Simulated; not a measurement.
# Atoms in Al₂Cu

Al₂Cu, cubic, space group Fm3̄m (No. 225); a = 5.727 Å. The picture shows the structure after relaxing cell and atoms with PBEsol.

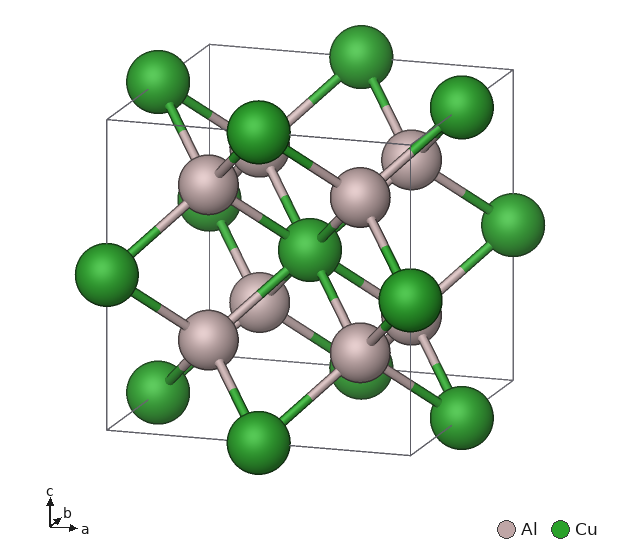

The frame is the conventional cell.

Each Al has four Cu neighbours, 2.48 Å away, at the corners of a regular tetrahedron. Around each Cu lie eight Al, at the corners of a regular cube, 2.48 Å away.

The conventional cell holds 4 formula units in 187.8 Å³, which makes a density of 4.16 g/cm³. Whether Al₂Cu takes this structure at room conditions isn't tested here.

Cost of the run (cell relaxation, PBEsol, Al2Cu, 3 atoms, k-mesh 13×13×13, cutoff 420 eV): 13 s of wall time on 4 threads of Arm Neoverse N1, shared host.
